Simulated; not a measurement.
**GaP: under pressure**

Aim: for GaP, follow cell and modes under pressure.

Program: an electronic-structure code. Level of theory: DFT PBEsol, scalar-relativistic, plane waves, PAW. These are calculated values, not measurements.

2 further runs of the same task are left out: 1 that didn't finish, 1 set aside as unsound or not needed.

## 1. Starting point

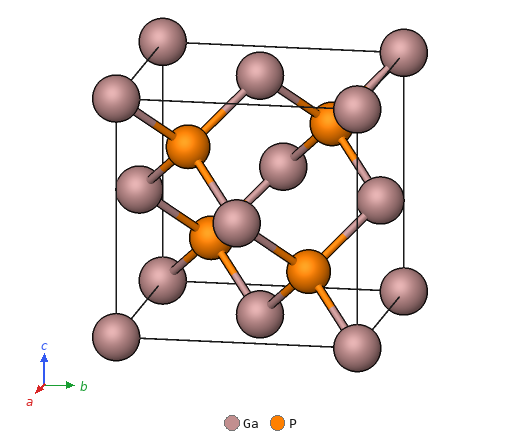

The starting structure, seen slightly off an axis (gallium pink, phosphorus orange). Atoms on the faces are drawn again on the opposite ones. The cell drawn here is the conventional one.

As a file:

```
Ga P
1.0
     0.00000    2.71923    2.71923
     2.71923    0.00000    2.71923
     2.71923    2.71923    0.00000
Ga P
1 1
Direct
  0.00000 0.00000 0.00000
  0.75000 0.75000 0.75000
```

It is the result of an earlier relaxation at this level (volume 20.11 Å³/atom; gap on the mesh: 1.50 eV).

## 2. Relaxing at 1 GPa

At a set pressure the run lowers the enthalpy E + PV, so the energy alone may rise along the way.

Contents of input.yaml:

```yaml
crystal:
  lattice:
    - [0.0, 2.7192250944, 2.7192250944]
    - [2.7192250944, 0.0, 2.7192250944]
    - [2.7192250944, 2.7192250944, 0.0]
  atoms:
    - { symbol: Ga, position: [0.0, 0.0, 0.0] }
    - { symbol: P, position: [0.75, 0.75, 0.75] }
basis:
  ecutwfc: 420
kpoints:
  mp_grid: { grid: [8, 8, 8] }
hamiltonian:
  xc: pbesol
scf:
  occupations: { method: fixed }
output:
  forces: true
  stress: true
  eigenvalues: true
relax:
  adjacent_minimum: "off"
  f_tol: 0.001
  max_steps: 60
  cell: { stress_tol: 0.02, p_target: 1.0 }
```

The run is started by

```console
> dft run input.yaml --threads 1 --pin off --max-ram 3072MiB --backend cpu --events-out ev --progress --plain --runs-dir out
```

What it wrote, cut to the lines that bear on the results:

```text
Warning: RAYON_NUM_THREADS=1 ignored (pool sized by the plan → 1); use --threads N
[...]
Pseudopotentials: kind: paw
Pseudopotential: Ga, paw, valence charge 13, recommended cutoff 420 eV (normal), Ga.paw
Pseudopotential: P, paw, valence charge 5, recommended cutoff 420 eV (normal), P.paw
Functional definition: PBEsol
[...]
Crystal: 2 atoms, lattice volume = 40.213 Å³
Basis set: ecut = 420 eV, 749 PW (Γ), exchange–correlation on 54×54×54 points (8 copies of the dense FFT grid, shifted against one another)
Bands: 13, of which v1, the nominal top of the filled ones, is band 9 counted from 1 (8 counted from 0)
Symmetry: 24 space group operations
Space group: F-43m (ITA 216), of the structure as read, at distance tolerance 3.4e-5 Å
k-points: 29 of 512 (time reversal used)
[...]
SCF iter   1: F=—  HF=-4484.059753 eV  |F-HF|=—  |Δ(HF+E_count)|=         —  Δρ=4.45e-3  dr2=1.29e-2  ethr=1.77e-3  ⟨swp⟩=5.0  Hψ=1996  notcnv=0  defer=51
[...]
relax step   1: F+E_penalty+E_count = -4484.05476349 eV  Δ(F+E_penalty+E_count) = +0.000e0 eV  max|allowed force component| = 1.850e-16 eV/Å  Δτ_max = 0.0000 Å  P = +0.001 GPa  Ω = 40.213 Å³  (6 SCF iters, dr2 threshold 1.00e-7 eV, accepted)
[...]
relax step   3: F+E_penalty+E_count = -4484.05345651 eV  Δ(F+E_penalty+E_count) = +6.698e-4 eV  max|allowed force component| = 4.279e-17 eV/Å  Δτ_max = 0.0000 Å  P = +1.005 GPa  Ω = 39.754 Å³  energy of the carried Pulay correction = +1.199e-4 eV  (4 SCF iters, dr2 threshold 2.00e-7 eV, accepted)
[...]
relax step   4: F+E_penalty+E_count = -4484.05335896 eV  Δ(F+E_penalty+E_count) = +9.756e-5 eV  max|allowed force component| = 7.864e-17 eV/Å  Δτ_max = 0.0000 Å  P = +1.003 GPa  Ω = 39.754 Å³  stress off target by 2.74e-3 GPa  SCF on the basis re-selected at this cell (its energy is not [...]
SCF converged after 6 iterations
Free energy (F): -4484.053359 eV
[...]
E sigma→0 (E₀):  -4484.053359 eV
Fermi energy:    7.226396 eV
[...]
--- Forces (eV/Å), atoms counted from 1 ---
  atom   1  Ga    -0.00000000     0.00000000     0.00000000
  atom   2  P      0.00000000    -0.00000000    -0.00000000
[...]
--- Stress (GPa, compression-positive) ---
        1.002740       0.000000       0.000000
       -0.000000       1.002740       0.000000
        0.000000       0.000000       1.002740
  P = ⅓ Tr σ = 1.0027 GPa (10.027 kbar)
--- Band table (eV; the first three rows and the last of 29) ---
  k-point 0: bands = ["-7.3603", "-7.3603", "-7.3603", "-7.2546", "-7.2546", "-5.4323", "7.2264", "7.2264", "7.2264", "9.1188", "11.0387", "11.0387", "11.0387"]
[...]
--- Relaxed structure (3 steps of the walk, 3 accepted, 1 SCFs on fresh bases) ---
  F+E_penalty+E_count = -4484.05335896 eV   max|allowed force component| = 7.864e-17 eV/Å   (the final SCF, on the basis selected at the relaxed cell)
  cell:  # Å, volume = 39.7536 Å³
    - [1.324796728552853e-33, 2.708833495180707, 2.708833495180707]
    - [2.708833495180707, 3.311991821382133e-33, 2.708833495180707]
    - [2.708833495180707, 2.708833495180707, 3.261038101053178e-33]
  atoms:
    - { symbol: Ga, position: [6.202845573841891e-34, -6.781999159981158e-34, -6.4389336599114005e-34] }
    - { symbol: P, position: [0.75, 0.75, 0.75] }
```

It took 5.6 s on 1 thread of Intel Xeon 6975P-C (Granite Rapids), shared host; peak memory 0.33 GiB.

Step by step:

| step | energy from step 1 (eV/cell) | largest force component (eV/Å) | pressure (GPa) | volume (Å³) |
| --- | --- | --- | --- | --- |
| 1 | 0.0000 | 0.0000 | 0.00 | 40.21 |
| 2 | 0.0006 | 0.0000 | 0.71 | 39.89 |
| 3 | 0.0013 | 0.0000 | 1.01 | 39.75 |
| 4 | 0.0014 | 0.0000 | 1.00 | 39.75 |

Step 1 is the start. Step 4 repeats the geometry before it on a plane-wave basis chosen anew for that cell, so its energy need not be comparable with the rows above.

Lengths and angles in the start's conventional setting:

«Before» is this run's own start.

|  | before | after | change |
| --- | --- | --- | --- |
| a (Å) | 5.438 | 5.418 | -0.4 % |
| b (Å) | 5.438 | 5.418 | -0.4 % |
| c (Å) | 5.438 | 5.418 | -0.4 % |
| volume (Å³/atom) | 20.11 | 19.88 | -1.1 % |
| shortest distance (Å) | 2.355 | 2.346 | -0.4 % |
| space group (0.01 Å) | F-43m | F-43m | same |

Forces and stress were held to the start's 24 operations: a distortion of lower symmetry was not tested.

## 3. Relaxing again at 1 GPa, on a finer mesh

At a set pressure the run lowers the enthalpy E + PV, so the energy alone may rise along the way.

Edit input.yaml of step 2 so:

```diff
@@ -2,5 +2,5 @@
   lattice:
-    - [0.0, 2.7192250944, 2.7192250944]
-    - [2.7192250944, 0.0, 2.7192250944]
-    - [2.7192250944, 2.7192250944, 0.0]
+    - [0.0, 2.7088334952, 2.7088334952]
+    - [2.7088334952, 0.0, 2.7088334952]
+    - [2.7088334952, 2.7088334952, 0.0]
   atoms:
@@ -11,3 +11,3 @@
 kpoints:
-  mp_grid: { grid: [8, 8, 8] }
+  mp_grid: { grid: [10, 10, 10] }
 hamiltonian:
```

The run is started by

```console
> dft run input.yaml --threads 1 --pin off --max-ram 3072MiB --backend cpu --events-out ev --progress --plain --runs-dir out
```

What it wrote, cut to the lines that bear on the results:

```text
Warning: RAYON_NUM_THREADS=1 ignored (pool sized by the plan → 1); use --threads N
[...]
Pseudopotentials: kind: paw
Pseudopotential: Ga, paw, valence charge 13, recommended cutoff 420 eV (normal), Ga.paw
Pseudopotential: P, paw, valence charge 5, recommended cutoff 420 eV (normal), P.paw
Functional definition: PBEsol
[...]
Crystal: 2 atoms, lattice volume = 39.754 Å³
Basis set: ecut = 420 eV, 749 PW (Γ), exchange–correlation on 54×54×54 points (8 copies of the dense FFT grid, shifted against one another)
Bands: 13, of which v1, the nominal top of the filled ones, is band 9 counted from 1 (8 counted from 0)
Symmetry: 24 space group operations
Space group: F-43m (ITA 216), of the structure as read, at distance tolerance 3.4e-5 Å
k-points: 47 of 1000 (time reversal used)
[...]
--- Forces (eV/Å), atoms counted from 1 ---
  atom   1  Ga    -0.00000000     0.00000000     0.00000000
  atom   2  P      0.00000000     0.00000000     0.00000000
[...]
--- Stress (GPa, compression-positive) ---
        1.004087       0.000000      -0.000000
        0.000000       1.004087       0.000000
       -0.000000       0.000000       1.004087
  P = ⅓ Tr σ = 1.0041 GPa (10.041 kbar)
--- Band table (eV; the first three rows and the last of 47) ---
  k-point 0: bands = ["-7.3600", "-7.3600", "-7.3600", "-7.2543", "-7.2543", "-5.4333", "7.2251", "7.2251", "7.2251", "9.1178", "11.0383", "11.0383", "11.0383"]
[...]
--- Relaxed structure (1 steps of the walk, 1 accepted, 1 SCFs on fresh bases) ---
  F+E_penalty+E_count = -4484.05556240 eV   max|allowed force component| = 2.498e-16 eV/Å   (the final SCF, on the basis selected at the relaxed cell)
  cell:  # Å, volume = 39.7536 Å³
    - [0.0, 2.7088334952, 2.7088334952]
    - [2.7088334952, 0.0, 2.7088334952]
    - [2.7088334952, 2.7088334952, 0.0]
  atoms:
    - { symbol: Ga, position: [0.0, 0.0, 0.0] }
    - { symbol: P, position: [0.75, 0.75, 0.75] }
```

It took 3 s on 1 thread of Intel Xeon 6975P-C (Granite Rapids), shared host; peak memory 0.36 GiB.

Step by step:

```
step  energy from step 1 (eV/cell)  largest force component (eV/Å)  pressure (GPa)  volume (Å³)
   1                        0.0000                          0.0000            1.00        39.75
   2                        0.0000                          0.0000            1.00        39.75
```

Step 1 is the start. Step 2 repeats the geometry before it on a plane-wave basis chosen anew for that cell, so its energy need not be comparable with the rows above.

Lengths and angles in the start's conventional setting:

«Before» is this run's own start.

|  | before | after | change |
| --- | --- | --- | --- |
| a (Å) | 5.418 | 5.418 | 0.0 % |
| b (Å) | 5.418 | 5.418 | 0.0 % |
| c (Å) | 5.418 | 5.418 | 0.0 % |
| volume (Å³/atom) | 19.88 | 19.88 | 0.0 % |
| shortest distance (Å) | 2.346 | 2.346 | 0.0 % |
| space group (0.01 Å) | F-43m | F-43m | same |

Forces and stress were held to the start's 24 operations: a distortion of lower symmetry was not tested.

## 4. Variant: mp_grid.shift [0.5, 0.5, 0.5]

Edit input.yaml of step 3 so:

```diff
@@ -11,3 +11,3 @@
 kpoints:
-  mp_grid: { grid: [10, 10, 10] }
+  mp_grid: { grid: [10, 10, 10], shift: [0.5, 0.5, 0.5] }
 hamiltonian:
@@ -18,4 +18,4 @@
   forces: true
+  eigenvalues: true
   stress: true
-  eigenvalues: true
 relax:
```

The run is started by

```console
> dft run input.yaml --threads 1 --pin off --max-ram 3072MiB --backend cpu --events-out ev --progress --plain --runs-dir out
```

What it wrote:

```text
Warning: crystal.symmetry: narrowed to the stabiliser of the k-point mesh — unitary ops 24 → 6; excluded 18 operations that carry a point of the 10×10×10 mesh (shift [0.5, 0.5, 0.5]) off the mesh (the run samples exactly the mesh kpoints.mp_grid names, as under crystal.symmetry.detect: false, and its converged state has the mesh's symmetry, not the crystal's; ε∞, the Born charges and the force constants of a linear response (`dielectric:` by the response, `phonons.method: dfpt`) are averaged over those of the crystal's operations that the state keeps within a tolerance, where `mesh_tensors`, `unaveraged_element` or `gamma_mean_max_change_ev_ang2` stands beside them; a row that `dielectric.field_direction` solves alone is averaged likewise, with nothing beside; a Γ-centred mesh of equal divisions is mapped onto itself by every operation and keeps the whole group, as does a half-shifted one under kpoints.further_shifts: images)
Warning: RAYON_NUM_THREADS=1 ignored (pool sized by the plan → 1); use --threads N
Engine: dft, x86_64-unknown-linux-gnu
Pseudopotentials: kind: paw
Pseudopotential: Ga, paw, valence charge 13, recommended cutoff 420 eV (normal), Ga.paw
Pseudopotential: P, paw, valence charge 5, recommended cutoff 420 eV (normal), P.paw
Functional definition: PBEsol
  exchange = pbesol_x
  correlation = pbesol_c
Crystal: 2 atoms, lattice volume = 39.754 Å³
Basis set: ecut = 420 eV, 749 PW (Γ), exchange–correlation on 54×54×54 points (8 copies of the dense FFT grid, shifted against one another)
Bands: 13, of which v1, the nominal top of the filled ones, is band 9 counted from 1 (8 counted from 0)
Symmetry: 6 space group operations
k-points: 110 of 1000 (time reversal used)
Non-local potential: Ga, projectors of the file, l = 0: 2, l = 1: 2, l = 2: 3, l = 3: 1
Non-local potential: P, projectors of the file, l = 0: 2, l = 1: 2, l = 2: 2
PAW form: soft (Blöchl's): semilocal exchange-correlation on the pseudo side does not see the compensation charge
PAW frozen core: Ga, regenerated for the run's functional, and the local potential with it (the file was generated under x = pbe(κ = 0.804, μ = 0.2195149727645171), c = pbe(β = 0.06672455060314922))
PAW frozen core: P, regenerated for the run's functional, and the local potential with it (the file was generated under x = pbe(κ = 0.804, μ = 0.2195149727645171), c = pbe(β = 0.06672455060314922))
PAW one-centre angular grid: Ga, 590 points (default); XC on 64 Gauss nodes
PAW one-centre angular grid: P, 110 points (default); XC on 64 Gauss nodes
Initial density: superposition of atomic densities (neutral atoms: chi_scale 0, normalization atom), corrected by the library's trained network
Initial wavefunctions: pseudopotential atomic-orbital guess
Functional: x = pbesol(κ = 0.804, μ = 0.12345679012345678), c = pbesol(β = 0.046)
SCF iter   1: F=—  HF=-4484.061252 eV  |F-HF|=—  |Δ(HF+E_count)|=         —  Δρ=4.57e-3  dr2=1.32e-2  ethr=1.77e-3  ⟨swp⟩=5.0  Hψ=7545  notcnv=0  defer=208
preconditioner: auto → none  [insulator: Δε(μ)=1.518 eV  Ē_g=15.512 eV  n_scr=14 (ndim 8)  ℏωp=25.0 eV  f_vac=0.010  ε∞_Penn≈3.6]
SCF iter   2: F=—  HF=-4484.056254 eV  |F-HF|=—  |Δ(HF+E_count)|=   5.00e-3  Δρ=1.78e-3  dr2=9.60e-4  ethr=7.36e-5  ⟨swp⟩=2.6  Hψ=2907  notcnv=0  defer=218
SCF iter   3: F=—  HF=-4484.056084 eV  |F-HF|=—  |Δ(HF+E_count)|=   1.70e-4  Δρ=5.12e-4  dr2=1.16e-4  ethr=5.33e-6  ⟨swp⟩=2.8  Hψ=2778  notcnv=0  defer=218
SCF iter   4: F=—  HF=-4484.056053 eV  |F-HF|=—  |Δ(HF+E_count)|=   3.09e-5  Δρ=2.59e-4  dr2=1.75e-5  ethr=6.44e-7  ⟨swp⟩=2.0  Hψ=2628  notcnv=0  defer=210
SCF iter   5: F=—  HF=-4484.056061 eV  |F-HF|=—  |Δ(HF+E_count)|=   8.32e-6  Δρ=3.90e-5  dr2=3.17e-7  ethr=9.75e-8  ⟨swp⟩=2.0  Hψ=1766  notcnv=0  defer=203
SCF iter   6: F=-4484.056062 eV  HF=-4484.056062 eV  |F-HF|=1.59e-8  |Δ(HF+E_count)|=   3.31e-7  Δρ=8.63e-6  dr2=1.65e-8  ethr=5.56e-10  ⟨swp⟩=10.0  Hψ=9314  notcnv=0
SCF 1 converged in 6 iterations: F = -4484.056062 eV  dr2 = 1.65e-8
relax step   1: F+E_penalty+E_count = -4484.05606171 eV  Δ(F+E_penalty+E_count) = +0.000e0 eV  max|allowed force component| = 2.168e-4 eV/Å  Δτ_max = 0.0000 Å  P = +1.007 GPa  Ω = 39.754 Å³  (6 SCF iters, dr2 threshold 1.00e-7 eV, accepted)
Initial density: handed on by an earlier stage of this run
Initial wavefunctions: pseudopotential atomic-orbital guess (no wavefunctions were taken with the density)
iter 1 solved again at ethr=1.27e-6 eV; its pass at ethr=3.10e-3 eV (dr2=2.28e-4 eV) is discarded
SCF iter   1: F=—  HF=-4484.056062 eV  |F-HF|=—  |Δ(HF+E_count)|=         —  Δρ=8.54e-6  dr2=1.77e-8  ethr=1.27e-6  ⟨swp⟩=2.8  Hψ=11246  notcnv=0  defer=218
eigensolver tolerance schedule: the retry pair's looser diagonalisation over-reported the residual by 12919.14 of it (diagonalisation noise at an unbounded share of the residual, at the tolerance the schedule requests for it); recorded, not acted on — ethr = c·dr2/N_el stays at c = 1.0e-1
preconditioner: auto → none  [insulator: Δε(μ)=1.576 eV  Ē_g=15.524 eV  n_scr=14 (ndim 8)  ℏωp=25.0 eV  f_vac=0.003  ε∞_Penn≈3.6]
SCF iter   2: F=—  HF=-4484.056062 eV  |F-HF|=—  |Δ(HF+E_count)|=   5.12e-7  Δρ=1.28e-6  dr2=2.89e-10  ethr=9.81e-11  ⟨swp⟩=3.8  Hψ=3355  notcnv=0  defer=206
SCF iter   3: F=—  HF=-4484.056062 eV  |F-HF|=—  |Δ(HF+E_count)|=  7.28e-12  Δρ=9.06e-7  dr2=1.29e-10  ethr=1.61e-12  ⟨swp⟩=2.2  Hψ=2378  notcnv=0  defer=206
SCF iter   4: F=—  HF=-4484.056062 eV  |F-HF|=—  |Δ(HF+E_count)|=  6.37e-11  Δρ=2.93e-7  dr2=4.36e-11  ethr=1.00e-12  ⟨swp⟩=2.1  Hψ=2341  notcnv=0  defer=206
SCF iter   5: F=-4484.056062 eV  HF=-4484.056062 eV  |F-HF|=2.73e-12  |Δ(HF+E_count)|=  1.27e-11  Δρ=7.18e-8  dr2=3.04e-12  ethr=1.00e-12  ⟨swp⟩=10.6  Hψ=10957  notcnv=0
SCF 2 converged in 5 iterations: F = -4484.056062 eV  dr2 = 3.04e-12
relax step   2: F+E_penalty+E_count = -4484.05606171 eV  Δ(F+E_penalty+E_count) = -9.011e-9 eV  max|allowed force component| = 2.165e-4 eV/Å  Δτ_max = 0.0000 Å  P = +1.007 GPa  Ω = 39.754 Å³  stress off target by 9.32e-3 GPa  SCF on the basis re-selected at this cell (its energy is not comparable with the rows above)  (5 SCF iters)
basis re-selected at this cell: Δ(F+E_penalty+E_count) = -9.011e-9 eV, ΔP = +0.000 GPa vs the last step (what re-selecting the basis moved, of the pressure what is left beyond the Pulay correction that the steps carried, after the strain that the cell walked since its last selection, with what the two solves' SCF thresholds leave and, on support functions, any second-order correction that the steps lacked; it is no measure of the basis error at this ecutwfc). This SCF's stress stands 9.32e-3 GPa from its target on what of the cell is left free (relax.cell.stress_tol is 2.00e-2 GPa) and its largest allowed force component is 2.16e-4 eV/Å (relax.f_tol is 1.00e-3 eV/Å): within both
SCF converged after 5 iterations
Free energy (F): -4484.056062 eV
Harris-Foulkes:  -4484.056062 eV  (|F-HF|=2.73e-12)
Internal energy: -4484.056062 eV  (E = F + TS)
E sigma→0 (E₀):  -4484.056062 eV
Fermi energy:    7.181250 eV
--- Per-component energies (eV) ---
  E_band       = -56.967322
  E_kinetic    = 186.654598
  E_local      = -2189.550447  (includes V_loc(G=0)·N_el)
  E_nonlocal   = 460.086527
  E_hartree    = 1011.936789
  E_xc         = -129.959179
  E_vxc        = -119.381589  (∫ρ·V_xc dr)
  E_paw        = -2503.533275  (= ΣΔE_a)
  E_vpaw       = -418.649939  (= ΣTr[D̂ρ^β])
  E_aug_tail   = -0.000104  (compensation charges beyond the density's cutoff)
  E_ewald      = -1320.600044
  E_core_change = 0.909074  (= ΣΔE_core)
  E_smearing   = -0.000000  (= −TS)
  E_closure    = -0.000000  (closes the sum)
  Σ components = -4484.056062   (vs F -4484.056062, Δ=0.00e0)
--- Forces (eV/Å), atoms counted from 1 ---
  atom   1  Ga     0.00021649     0.00021649     0.00021649
  atom   2  P     -0.00021649    -0.00021649    -0.00021649
  max |Σ_I F_I| component: 2.73e-9 eV/Å
--- Stress (GPa, compression-positive) ---
        1.006665      -0.002651      -0.002651
       -0.002651       1.006665      -0.002651
       -0.002651      -0.002651       1.006665
  P = ⅓ Tr σ = 1.0067 GPa (10.067 kbar)
--- Band table (eV; the first three rows and the last of 110) ---
  k-point 0: bands = ["-7.3626", "-7.3590", "-7.3590", "-7.2541", "-7.2541", "-5.3999", "6.8298", "7.1813", "7.1813", "9.3701", "11.0942", "11.1045", "11.1045"]
  k-point 1: bands = ["-7.3758", "-7.3555", "-7.3534", "-7.2554", "-7.2531", "-5.2224", "5.6420", "6.7081", "7.1052", "9.8616", "11.2337", "11.2604", "11.8770"]
  k-point 2: bands = ["-7.4004", "-7.3473", "-7.3450", "-7.2556", "-7.2517", "-4.7961", "3.8550", "6.2786", "6.7860", "9.6843", "11.6859", "11.8884", "13.0448"]
  k-point 109: bands = ["-7.4490", "-7.3319", "-7.3292", "-7.2493", "-7.2469", "-3.2031", "0.5120", "5.2507", "5.9236", "9.5730", "11.6679", "12.2251", "15.5993"]
--- Relaxed structure (1 steps of the walk, 1 accepted, 1 SCFs on fresh bases) ---
  F+E_penalty+E_count = -4484.05606171 eV   max|allowed force component| = 2.165e-4 eV/Å   (the final SCF, on the basis selected at the relaxed cell)
  cell:  # Å, volume = 39.7536 Å³
    - [0.0, 2.7088334952, 2.7088334952]
    - [2.7088334952, 0.0, 2.7088334952]
    - [2.7088334952, 2.7088334952, 0.0]
  atoms:
    - { symbol: Ga, position: [0.0, 0.0, 0.0] }
    - { symbol: P, position: [0.75, 0.75, 0.75] }
```

Wall time 6.5 s (1 thread of Intel Xeon 6975P-C (Granite Rapids), shared host); peak memory 0.4 GiB.

| run | ending | energy change | pressure (GPa) | gap (eV) | force (eV/Å) | cycles | time |
| --- | --- | --- | --- | --- | --- | --- | --- |
| step 3 | converged | 0 | 1.0 | 1.45 | 0.00 | 12 | 3 s |
| variant | converged | -0.2 meV/atom | 1.0 | 1.58 | 0.00 | 11 | 6.5 s |

Changing the k-point mesh moves the energy by -0.2 meV/atom, and the gap on the mesh goes from 1.45 to 1.58 eV. Sampling errors of the energy have no fixed sign. The relaxations can also end on different shapes, since the mesh sets the symmetry kept. A gap read on a mesh depends on which points the mesh holds, and a coarse mesh shifts the density too. Cost: 11 SCF cycles against 12, 6.5 s against 3 s.

(Part 1 of 2 ends here.)
